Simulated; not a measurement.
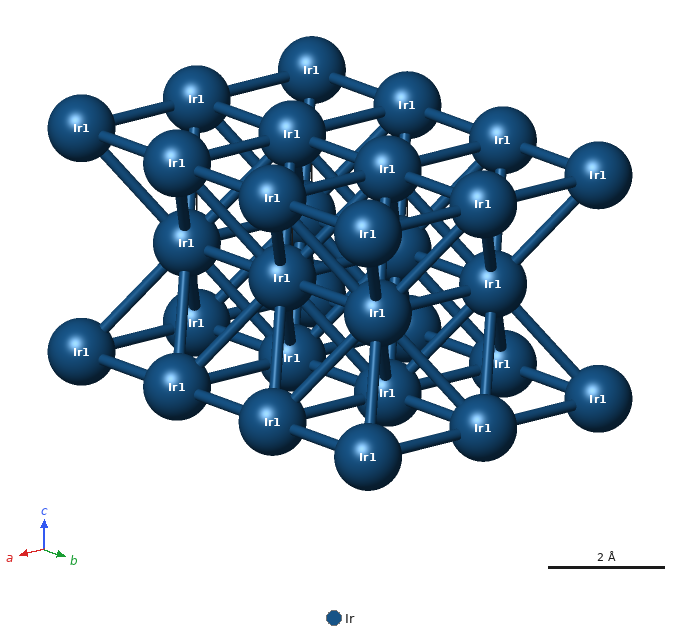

Fig. 1: The structure (ball-and-stick view of the cell 2 times as large as that of the calculation, set on its symmetry axes, repeated 2 × 3 × 1, seen at an oblique angle; atoms are numbered from 1 in the order of the input).

# Ir: single-point calculation

System: Ir (I4/mmm, 1 atom in the cell).
Method: DFT PBE, scalar-relativistic, plane waves, PAW, PAW set soft_1, no spin polarisation.

The structure derives from an entry of the Crystallography Open Database. Figures and captions count atoms from 1; the log counts them from 0 in places.

### Input
```yaml
crystal:
  lattice:
    - [0.0, 1.8291081182, 2.027566349]
    - [1.8291081182, 0.0, 2.027566349]
    - [1.8291081182, 1.8291081182, 0.0]
  atoms:
    - { symbol: Ir, position: [0.0, 0.0, 0.0] }
basis:
  ecutwfc: 420
kpoints:
  mp_grid: { grid: [22, 22, 22] }
hamiltonian:
  xc: pbe
  pseudopotentials: { kind: paw, paw: { folder: soft_1 } }
scf:
  occupations: { method: gaussian, width: 0.15 }
output:
  forces: true
  stress: true
  eigenvalues: true
  write_density: true
  write_potential: true
  elf: true
  volumetric_format: npy
```

Run as:
```bash
dft run input.yaml --threads 1 --pin off --max-ram 2048MiB --backend cpu --events-out ev --progress --plain --runs-dir out
```

### Output
```
Engine: dft, x86_64-unknown-linux-gnu
Pseudopotentials: kind: paw
Pseudopotential: Ir, paw, valence charge 17, recommended cutoff 420 eV (normal), [file]
Functional definition: PBE
  parameter kappa = 0.804
  parameter beta = 0.06672455060314922
  exchange = pbe_x(kappa = kappa, mu = beta*pi^2/3)
  correlation = pbe_c(beta = beta)
Crystal: 1 atoms, lattice volume = 13.567 Å³
Basis set: ecut = 420 eV, 275 PW (Γ), exchange–correlation on 40×40×36 points (8 copies of the dense FFT grid, shifted against one another)
Bands: 13, of which v1, the nominal top of the filled ones, is band 9 counted from 1 (8 counted from 0)
Symmetry: 16 space group operations
Space group: I4/mmm (ITA 139), of the structure as read, at distance tolerance 2.4e-5 Å
k-points: 834 of 10648
Non-local potential: Ir, projectors of the file, l = 0: 3, l = 1: 2, l = 2: 2, l = 3: 1
PAW form: soft (Blöchl's): semilocal exchange-correlation on the pseudo side does not see the compensation charge
PAW one-centre angular grid: Ir, 590 points (default); XC on 64 Gauss nodes
Initial density: superposition of atomic densities (chi_scale 0.1, normalization cell)
Initial wavefunctions: pseudopotential atomic-orbital guess
Functional: x = pbe(κ = 0.804, μ = 0.2195149727645171), c = pbe(β = 0.06672455060314922)
SCF iter   1: F=—  HF=-11936.703366 eV  |F-HF|=—  |Δ(HF+E_count)|=         —  Δρ=4.84e-2  dr2=2.18e-1  ethr=3.10e-3  ⟨swp⟩=5.0  Hψ=55301  notcnv=0
preconditioner: auto → none  [metal: Δε(μ)=0.006 eV  Ē_g=14.682 eV  σ=0.150 eV  W_gap=0.02  n_scr=0 (ndim 8)  ℏωp=30.2 eV  f_vac=0.000  D(μ)=0.89/eV (n_scr^D=14)]
SCF iter   2: F=—  HF=-11936.632898 eV  |F-HF|=—  |Δ(HF+E_count)|=   7.05e-2  Δρ=1.62e-2  dr2=7.50e-3  ethr=1.28e-3  ⟨swp⟩=2.8  Hψ=24103  notcnv=0  defer=272
SCF iter   3: F=—  HF=-11936.631479 eV  |F-HF|=—  |Δ(HF+E_count)|=   1.42e-3  Δρ=7.12e-3  dr2=1.53e-3  ethr=4.41e-5  ⟨swp⟩=1.0  Hψ=10575  notcnv=0  defer=272
SCF iter   4: F=—  HF=-11936.631213 eV  |F-HF|=—  |Δ(HF+E_count)|=   2.66e-4  Δρ=2.38e-4  dr2=2.78e-6  ethr=9.00e-6  ⟨swp⟩=1.0  Hψ=10570  notcnv=0  defer=272
SCF iter   5: F=—  HF=-11936.631217 eV  |F-HF|=—  |Δ(HF+E_count)|=   3.97e-6  Δρ=7.69e-5  dr2=1.68e-7  ethr=5.88e-10  ⟨swp⟩=10.7  Hψ=78291  notcnv=0
SCF iter   6: F=-11936.631217 eV  HF=-11936.631217 eV  |F-HF|=3.35e-10  |Δ(HF+E_count)|=   2.80e-8  Δρ=7.62e-6  dr2=2.67e-9  ethr=5.88e-10  ⟨swp⟩=7.7  Hψ=62777  notcnv=0
SCF 1 converged in 6 iterations: F = -11936.631217 eV  dr2 = 2.67e-9
  greatest PAW one-centre occupation: 1.000 electrons in one spin orbital (limit 2), on the Ir atom at site 0 (counted from 0), in its partial waves of l = 0
SCF converged after 6 iterations
Free energy (F): -11936.631217 eV
Harris-Foulkes:  -11936.631217 eV  (|F-HF|=3.35e-10)
Internal energy: -11936.620841 eV  (E = F + TS)
E sigma→0 (E₀):  -11936.626029 eV
Entropy (-TS):   -0.010377 eV (-10.377 meV/atom)
Fermi energy:    27.145915 eV
--- Per-component energies (eV) ---
  E_band       = -62.434917
  E_kinetic    = 542.788090
  E_local      = -1051.165867  (includes V_loc(G=0)·N_el)
  E_nonlocal   = 190.324123
  E_hartree    = 397.315768
  E_xc         = -231.346321
  E_vxc        = -258.192041  (∫ρ·V_xc dr)
  E_paw        = -9265.448239  (= ΣΔE_a)
  E_vpaw       = -280.819843  (= ΣTr[D̂ρ^β])
  E_aug_tail   = 0.000364  (compensation charges beyond the density's cutoff)
  E_ewald      = -2519.088759
  E_smearing   = -0.010377  (= −TS)
  E_closure    = 0.000000  (closes the sum)
  Σ components = -11936.631217   (vs F -11936.631217, Δ=0.00e0)
--- Forces (eV/Å), atoms counted from 1 ---
  atom   1  Ir     0.00000000     0.00000000     0.00000000
  max |Σ_I F_I| component: 2.96e-31 eV/Å
--- Stress (GPa, compression-positive) ---
       45.184656       0.000000       0.000000
        0.000000      45.184656       0.000000
        0.000000       0.000000       0.395902
  P = ⅓ Tr σ = 30.2551 GPa (302.551 kbar)
--- Band table (eV; the first three rows and the last of 834) ---
  k-point 0: bands = ["-65.8532", "-22.2959", "-22.1929", "-22.1929", "15.6134", "22.1039", "23.6281", "23.6281", "24.8413", "26.8636", "40.8489", "44.3476", "47.5633"]
  k-point 1: bands = ["-65.8515", "-22.3033", "-22.2094", "-22.1941", "15.7112", "22.1317", "23.5831", "23.6701", "24.8330", "26.8156", "41.0200", "44.4009", "47.1469"]
  k-point 2: bands = ["-65.8466", "-22.3318", "-22.2505", "-22.1976", "15.9975", "22.1999", "23.4598", "23.7894", "24.8331", "26.6852", "41.5005", "44.3598", "46.5440"]
  k-point 833: bands = ["-65.7716", "-23.0944", "-22.4296", "-22.4296", "18.6851", "19.4103", "27.4762", "28.3310", "28.6981", "28.6981", "36.4207", "40.1205", "40.1205"]
```

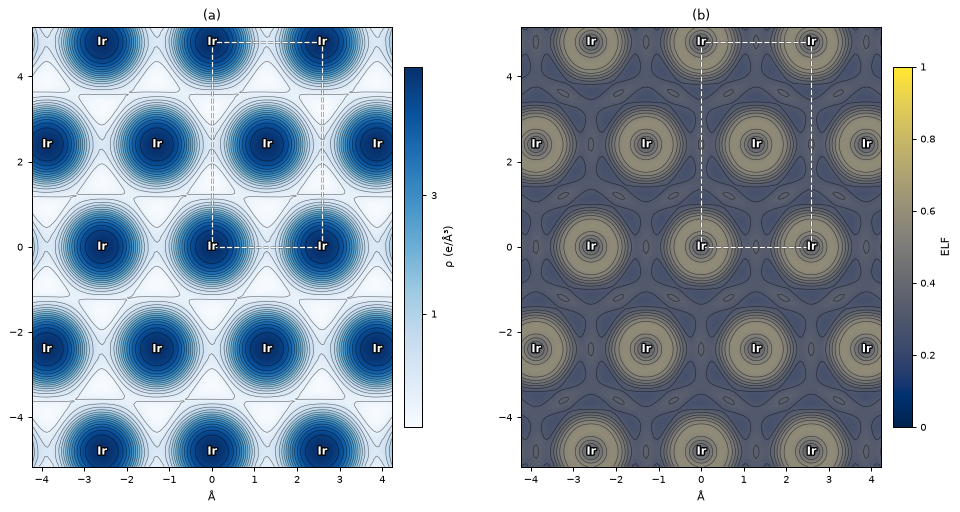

Fig. 2: (a) valence electron density; (b) ELF on the (101) plane of the conventional cell. Ir–Ir (2.59 Å): the density is about 0.56 e/Å³ at the midpoint; the ELF is about 0.35 at the midpoint, which marks nearly free electrons, as in a simple metal. Ir–Ir (2.73 Å): ρ is about 0.43 e/Å³ halfway; the ELF is about 0.35 at the midpoint (metallic bonding. Away from the nuclei the density in this plane falls to 0.35 e/Å³ at its lowest. The strong features right at Ir lie inside the PAW spheres (semicore, d or f shells) and say nothing about bonding. The fields are those of the smooth PAW valence density.

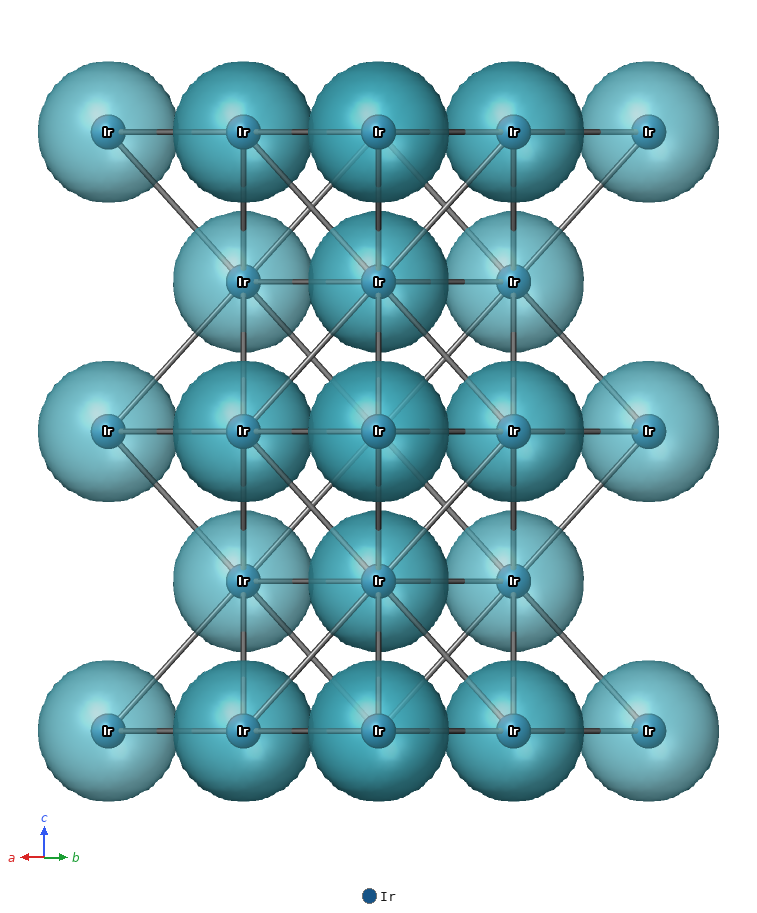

Fig. 3: Isosurface of the valence pseudo-density at 1 e/Å³ (cyan), seen along [110]. Sticks mark near contacts. The outline is the cell set on symmetry axes. At this value the density breaks into separate islands; it holds about 70 % of the electrons treated as valence (semicore included). It is pinched off along the Ir–Ir (2.59 Å) and Ir–Ir (2.73 Å) contacts. On the grid the lowest density along these lines, outside the cores, is 0.55 e/Å³ (Ir–Ir, 2.59 Å) and 0.44 e/Å³ (Ir–Ir, 2.73 Å).

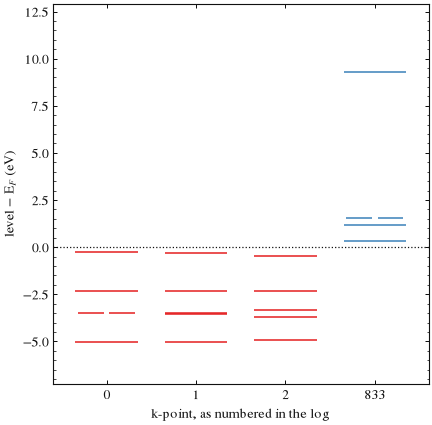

Fig. 4: Kohn–Sham levels near the Fermi level (dotted) at the few k-points that the log prints; levels within 0.02 eV of each other stand side by side. The system is metallic on the full mesh.

### Key numbers

- outcome: converged
- space group (tolerance 0.01 Å): I4/mmm (139)
- electrons treated: 17
- free energy: −11936.6312 eV
- Fermi energy: 27.146 eV
- gap on the k-point mesh: none (metallic)
- pressure: 30.26 GPa
- largest force (length of the vector): under 0.001 eV/Å
- hardware: 1 thread of AMD EPYC (Zen 5), 32 GiB of memory available, shared host
- wall time: 4 s
- peak memory: 0.43 GiB

Spin–orbit coupling is left out, which matters for Ir.
